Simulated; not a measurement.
**Single-point calculation of VPt**

- system: VPt (P4/mmm, 2 atoms in the cell)
- method: DFT PBEsol, scalar-relativistic, plane waves, PAW, spin-polarised

The structure derives from an entry of the Crystallography Open Database. It belongs to a series of runs on one base structure; here: strain -0.050 along x and y, -0.025 along z, atoms carried along.

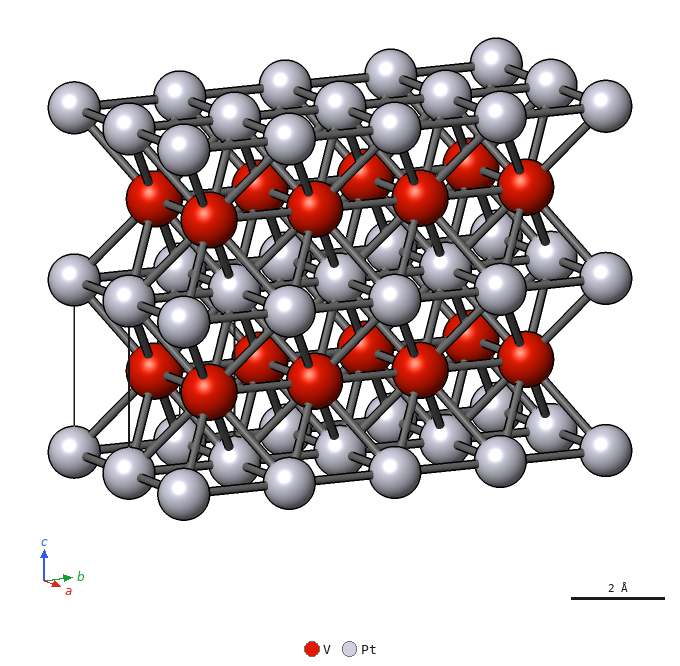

*The structure (ball-and-stick view of the cell of the calculation, repeated 2 × 4 × 2, seen slightly off an axis). An atom can appear more than once, as a periodic image.*

**Input file**
```yaml
crystal:
  lattice:
    - [2.5593729945, 0.0, 0.0]
    - [0.0, 2.5593729945, 0.0]
    - [0.0, 0.0, 3.783]
  atoms:
    - { symbol: V, position: [0.5, 0.5, 0.5], spin: 0.19 }
    - { symbol: Pt, position: [0.0, 0.0, 0.0] }
basis:
  ecutwfc: 420
kpoints:
  mp_grid: { grid: [18, 18, 12] }
hamiltonian:
  xc: pbesol
scf:
  occupations: { method: gaussian, width: 0.15 }
output:
  forces: true
  stress: true
  eigenvalues: true
  populations: true
  write_density: true
  write_potential: true
  elf: true
  volumetric_format: npy
magnetization:
  spin_polarized: true
```

Command:
```bash
dft run input.yaml --threads 1 --pin off --max-ram 2560MiB --backend cpu --events-out ev --progress --plain --runs-dir out
```

**Log**
```
Engine: dft, aarch64-unknown-linux-gnu
Pseudopotentials: kind: paw
Pseudopotential: V, paw, valence charge 13, recommended cutoff 420 eV (normal), V.paw
Pseudopotential: Pt, paw, valence charge 18, recommended cutoff 420 eV (normal), Pt.paw
Functional definition: PBEsol
  exchange = pbesol_x
  correlation = pbesol_c
Crystal: 2 atoms, lattice volume = 24.780 Å³
Basis set: ecut = 420 eV, 489 PW (Γ), exchange–correlation on 36×36×54 points (8 copies of the dense FFT grid, shifted against one another)
Bands: 20, of which v1, the nominal top of the filled ones, is band 16 counted from 1 (15 counted from 0)
Symmetry: 16 space group operations
Space group: P4/mmm (ITA 123), of the structure as read, at distance tolerance 2.9e-5 Å
Magnetic group: BNS 123.339 (UNI 999), of the structure as read, at distance tolerance 2.9e-5 Å
k-points: 385 of 3888
Non-local potential: V, projectors of the file, l = 0: 3, l = 1: 2, l = 2: 3, l = 3: 1
Non-local potential: Pt, projectors of the file, l = 0: 3, l = 1: 2, l = 2: 2, l = 3: 1
PAW form: soft (Blöchl's): semilocal exchange-correlation on the pseudo side does not see the compensation charge
PAW frozen core: V, regenerated for the run's functional, and the local potential with it (the file was generated under x = pbe(κ = 0.804, μ = 0.2195149727645171), c = pbe(β = 0.06672455060314922))
PAW frozen core: Pt, regenerated for the run's functional, and the local potential with it (the file was generated under x = pbe(κ = 0.804, μ = 0.2195149727645171), c = pbe(β = 0.06672455060314922))
PAW one-centre angular grid: V, 590 points (default); XC on 64 Gauss nodes
PAW one-centre angular grid: Pt, 590 points (default); XC on 64 Gauss nodes
Initial density: superposition of atomic densities (chi_scale 0.1, normalization cell)
Starting moments: Σ|m| = 0.19 μB on 1 of 2 sites
Initial wavefunctions: pseudopotential atomic-orbital guess
Functional: x = pbesol(κ = 0.804, μ = 0.12345679012345678), c = pbesol(β = 0.046)
SCF iter   1: F=—  HF=-15271.060183 eV  |F-HF|=—  |Δ(HF+E_count)|=         —  Δρ=7.25e-2 (↑7.25e-2 ↓6.92e-2)  dr2=5.86e0  dr2_m=2.12e-2  M=0.008 μB ∫|m|=0.019 μB  β_m=0.30  ethr=3.10e-3  ⟨swp⟩=4.2  Hψ=56578  notcnv=0
Mixer restart at iter 1: flushing history
preconditioner: auto → none  [metal: Δε(μ)=0.017 eV  Ē_g=7.182 eV  σ=0.150 eV  W_gap=0.06  n_scr=6 (ndim 8)  ℏωp=28.9 eV  f_vac=0.000  D(μ)=0.77/eV (n_scr^D=2)  sad-step TF]
SCF iter   2: F=—  HF=-15270.294936 eV  |F-HF|=—  |Δ(HF+E_count)|=   7.65e-1  Δρ=4.72e-2 (↑4.72e-2 ↓4.57e-2)  dr2=2.72e0  dr2_m=1.06e-2  M=0.008 μB ∫|m|=0.017 μB  β_m=0.57  ethr=3.10e-3  ⟨swp⟩=2.5  Hψ=29868  notcnv=0  defer=204
SCF iter   3: F=—  HF=-15270.034801 eV  |F-HF|=—  |Δ(HF+E_count)|=   2.60e-1  Δρ=1.81e-2 (↑1.81e-2 ↓1.64e-2)  dr2=4.17e-1  dr2_m=2.92e-4  M=0.002 μB ∫|m|=0.005 μB  β_m=0.48  ethr=3.10e-3  ⟨swp⟩=3.0  Hψ=30690  notcnv=0  defer=204
SCF iter   4: F=—  HF=-15269.968750 eV  |F-HF|=—  |Δ(HF+E_count)|=   6.61e-2  Δρ=6.07e-3 (↑4.46e-3 ↓6.07e-3)  dr2=2.56e-2  dr2_m=2.76e-4  M=0.002 μB ∫|m|=0.005 μB  β_m=0.47  ethr=1.34e-3  ⟨swp⟩=2.1  Hψ=25140  notcnv=0  defer=122
SCF iter   5: F=—  HF=-15269.979043 eV  |F-HF|=—  |Δ(HF+E_count)|=   1.03e-2  Δρ=2.29e-3 (↑1.50e-3 ↓2.29e-3)  dr2=2.98e-3  dr2_m=8.46e-5  M=0.001 μB ∫|m|=0.003 μB  β_m=0.60  ethr=8.24e-5  ⟨swp⟩=2.1  Hψ=22915  notcnv=0  defer=122
SCF iter   6: F=—  HF=-15269.982986 eV  |F-HF|=—  |Δ(HF+E_count)|=   3.94e-3  Δρ=7.69e-4 (↑4.62e-4 ↓7.69e-4)  dr2=5.22e-4  dr2_m=6.80e-6  M=0.000 μB ∫|m|=0.001 μB  β_m=0.76  ethr=9.62e-6  ⟨swp⟩=2.2  Hψ=21986  notcnv=0  defer=122
SCF iter   7: F=—  HF=-15269.983396 eV  |F-HF|=—  |Δ(HF+E_count)|=   4.10e-4  Δρ=1.29e-4 (↑8.16e-5 ↓1.29e-4)  dr2=1.42e-5  dr2_m=1.46e-7  M=0.000 μB ∫|m|=0.000 μB  β_m=0.78  ethr=1.69e-6  ⟨swp⟩=2.0  Hψ=20868  notcnv=0  defer=122
SCF iter   8: F=—  HF=-15269.983395 eV  |F-HF|=—  |Δ(HF+E_count)|=   1.29e-6  Δρ=1.40e-5 (↑7.12e-6 ↓1.40e-5)  dr2=1.52e-7  dr2_m=4.22e-9  M=0.000 μB ∫|m|=0.000 μB  β_m=0.87  ethr=4.58e-8  ⟨swp⟩=2.1  Hψ=22581  notcnv=0  defer=122
SCF iter   9: F=—  HF=-15269.983395 eV  |F-HF|=—  |Δ(HF+E_count)|=   1.42e-7  Δρ=1.73e-6 (↑7.44e-7 ↓1.73e-6)  dr2=1.96e-9  dr2_m=1.13e-10  M=0.000 μB ∫|m|=0.000 μB  β_m=0.90  ethr=4.91e-10  ⟨swp⟩=2.1  Hψ=22148  notcnv=0  defer=122
SCF iter  10: F=-15269.983395 eV  HF=-15269.983395 eV  |F-HF|=1.45e-9  |Δ(HF+E_count)|=   1.07e-9  Δρ=9.64e-7 (↑9.64e-7 ↓9.08e-7)  dr2=1.56e-9  dr2_m=7.74e-13  M=0.000 μB ∫|m|=0.000 μB  ethr=6.31e-12  ⟨swp⟩=5.0  Hψ=79786  notcnv=0
SCF 1 converged in 10 iterations: F = -15269.983395 eV  dr2 = 1.56e-9
  greatest PAW one-centre occupation: 1.000 electrons in one spin orbital (limit 2), on the Pt atom at site 1 (counted from 0), in its partial waves of l = 0
```

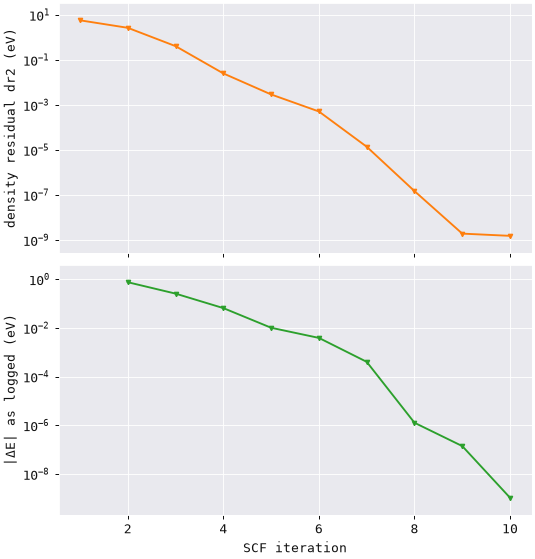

*Convergence of the self-consistent field: density residual dr2 and size of the energy change against the SCF iteration.*

The residual falls at every step.

```
the search or the solves at the SCF's close seem to have found levels that the self-consistency loop had missed (the run counts 2). By its estimate they hold under 1e-12 electrons; where the run keeps them, the occupations were computed again with them
WARN: the starting moments were not kept: the SCF closed with an absolute magnetisation of 7.9e-7 μB, where they sum to 0.19 μB in size (1 site). That is at most 0.1 of that sum. Measured as dr2_m measures the in/out step, that magnetisation stands 2.0e-13 eV from none, at or under the dr2_threshold of 1.0e-7 eV: it is no larger than a step whose dr2_m would equal this threshold. The system may hold no moment; this SCF shows only that its start led to no more than that. To try another start: raise the starting moments (crystal.atoms[].spin, magnetization.per_species, magnetization.initial_magnetization, or on a non-collinear deck that types none of these the spinor_matrix: blocks that start its atoms; where the total moment is fixed, keep their sum and leave initial_magnetization as it is; typed ones take the place of any that the run laid by itself, positive ones on a crystal's lanthanoids without a Hubbard term where scf.initial_density.shell_occupations: [] is typed) or, if the notice of its spin-set hold's release reads "site moments contracting" or "site moments show no strong build", lengthen the hold (scf.mixing.spin_hold: { on: { confirm: 4 } }). Each may lead to a state that holds a moment. A second SCF, from the converged charge density, with the starting moments and any scf.initial_density.shell_occupations laid on it anew, would have followed, and was not run: the deck does not ask for one (magnetization.retry_lost_moments is false, the default). To let it run, set magnetization.retry_lost_moments: true and run the deck again, where that key's refused combinations let it; where memory then withholds it, that run's warning says so.
SCF converged after 10 iterations
Magnetization: 0.0000 μB (15.5000 up, 15.5000 down)
Absolute magnetization: 0.0000 μB (∫|ρ↑−ρ↓|, with the PAW one-centre terms)
Spin contamination: 0.0000 ħ² per cell (⟨S²⟩ above its minimum at these occupations)
Per-site moments (μB) at R_I (Å): [(3.513357120162112e-7, 1.05574136023125), (-2.72748112297406e-7, 1.05574136023125)]
Free energy (F): -15269.983395 eV
Harris-Foulkes:  -15269.983395 eV  (|F-HF|=1.45e-9)
Internal energy: -15269.973524 eV  (E = F + TS)
E sigma→0 (E₀):  -15269.978460 eV
Entropy (-TS):   -0.009870 eV (-4.935 meV/atom)
Fermi energy:    24.321510 eV
--- Per-component energies (eV) ---
  E_band       = -187.064711
  E_kinetic    = 984.432804
  E_local      = -2120.160339  (includes V_loc(G=0)·N_el)
  E_nonlocal   = 156.438639
  E_hartree    = 877.844363
  E_xc         = -394.807596
  E_vxc        = -473.874917  (∫ρ·V_xc dr)
  E_paw        = -10403.125672  (= ΣΔE_a)
  E_vpaw       = -489.590299  (= ΣTr[D̂ρ^β])
  E_aug_tail   = 0.000451  (compensation charges beyond the density's cutoff)
  E_ewald      = -4371.032834
  E_core_change = 0.436660  (= ΣΔE_core)
  E_smearing   = -0.009870  (= −TS)
  E_closure    = 0.000000  (closes the sum)
  Σ components = -15269.983395   (vs F -15269.983395, Δ=0.00e0)
--- Forces (eV/Å), atoms counted from 1 ---
  atom   1  V      0.00000000     0.00000000     0.00000000
  atom   2  Pt    -0.00000000     0.00000000     0.00000000
  max |Σ_I F_I| component: 1.74e-29 eV/Å
--- Stress (GPa, compression-positive) ---
       40.552168       0.000000       0.000000
        0.000000      40.552168       0.000000
        0.000000       0.000000      30.064952
  P = ⅓ Tr σ = 37.0564 GPa (370.564 kbar)
--- Band table (eV; the first three rows and the last of 770) ---
  k-point 0 ↑: bands = ["-75.3018", "-39.7188", "-29.4979", "-29.2373", "-29.2373", "-13.8268", "-13.2267", "-13.2267", "13.7753", "16.5181", "16.8554", "21.0470", "21.0470", "22.7875", "23.2239", "24.3627", "26.2050", "27.0064", "27.0064", "27.0865"]
  k-point 1 ↑: bands = ["-75.3018", "-39.7190", "-29.4971", "-29.2372", "-29.2372", "-13.8305", "-13.2270", "-13.2270", "13.8527", "16.5343", "16.9189", "21.0821", "21.0821", "22.7431", "23.2315", "24.2445", "25.8955", "26.8987", "26.8987", "27.0740"]
  k-point 2 ↑: bands = ["-75.3017", "-39.7198", "-29.4949", "-29.2371", "-29.2371", "-13.8403", "-13.2278", "-13.2278", "14.0721", "16.5794", "17.1099", "21.1827", "21.1827", "22.6221", "23.2523", "23.8322", "25.2035", "26.6091", "26.6091", "27.0395"]
  k-point 384 ↓: bands = ["-75.2324", "-39.5153", "-29.7596", "-29.7596", "-29.3755", "-13.8604", "-13.8604", "-13.6960", "16.5634", "18.5330", "18.5330", "20.8493", "21.5895", "22.2758", "22.2758", "25.2473", "25.2940", "28.0950", "33.1743", "33.1743"]
--- Löwdin populations: 2 sites ---
  site symbol       q [e]    m [muB]
     0      V     12.8732     0.0000
     1     Pt     17.7804    -0.0000
  spilling = 0.011174 (of n_electrons = 31.000000)
```

**File populations.tsv**
```
# site	symbol	l	j	q_up	q_dn
# orbitals = lowdin
# n_electrons = 31.000000
# spilling = 0.011174
0	V	0_3S	-	0.992741	0.992741
0	V	0_4S	-	0.415054	0.415054
0	V	1_3P	-	2.995777	2.995777
0	V	2_3D	-	2.033053	2.033053
1	Pt	0_5S	-	0.982040	0.982040
1	Pt	0_6S	-	0.517397	0.517397
1	Pt	1_5P	-	2.996704	2.996704
1	Pt	2_5D	-	4.394043	4.394044
```

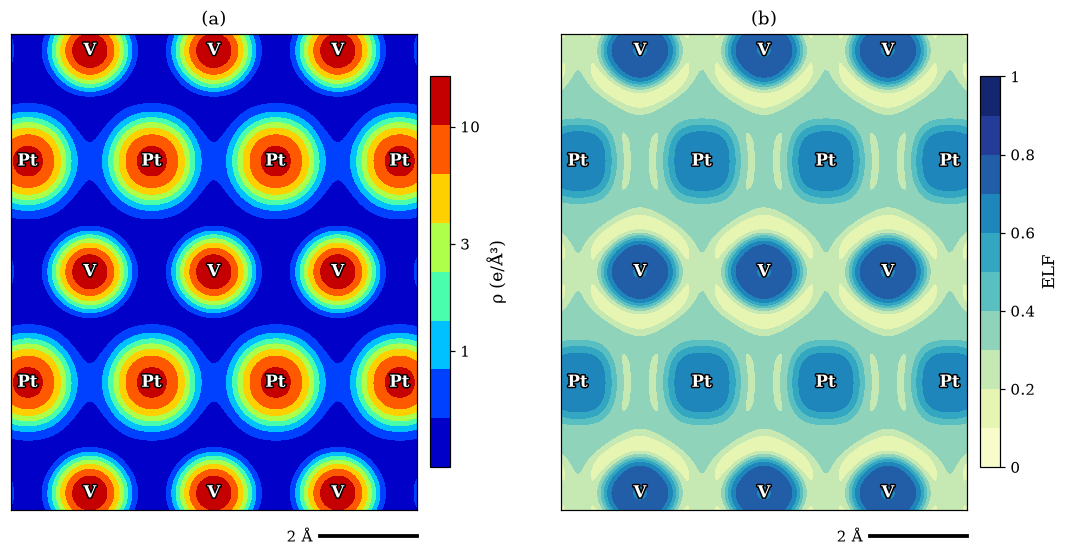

*(a) valence pseudo-density; (b) electron localisation function on the (101) plane of the conventional cell.*

Atoms in the plane: V and Pt. V–V (2.56 Å): ρ at the midpoint is about 0.34 e/Å³; the ELF is about 0.30 at the midpoint (no shared electron pair). Pt–Pt (2.56 Å): ρ at the midpoint is about 0.59 e/Å³; the ELF is about 0.35 at the midpoint (no shared electron pair). V–Pt (2.62 Å): ρ at the midpoint is about 0.42 e/Å³, with its minimum of 0.38 e/Å³ about 1.1 Å from V; the ELF is about 0.35 at the midpoint (no localised pair between them). Away from the nuclei the density in this plane falls to 0.3 e/Å³ at its lowest. The strong features right at V and Pt lie inside the PAW spheres (semicore, d or f shells) and say nothing about bonding. In a PAW calculation such maps are meaningful between the atoms, not at the nuclei.

**Key numbers**

- outcome: converged
- space group (tolerance 0.01 Å): P4/mmm (123)
- electrons treated: 31
- free energy: −15269.9834 eV
- Fermi energy: 24.322 eV
- gap on the k-point mesh: none (metallic)
- net moment of the cell: 0.00 μB
- integrated absolute moment: 0.00 μB
- pressure: 37.06 GPa
- largest force (length of the vector): under 0.001 eV/Å
- hardware: 1 thread of Arm Neoverse V2, 24 GiB of memory available, shared host
- wall time: 32 s
- peak memory: 0.55 GiB

**Notes**

The program warns: some starting moments were not kept. Spin–orbit coupling is left out, which matters for Pt. The cell is under a pressure of 37 GPa at this level, so it is not at its equilibrium volume.
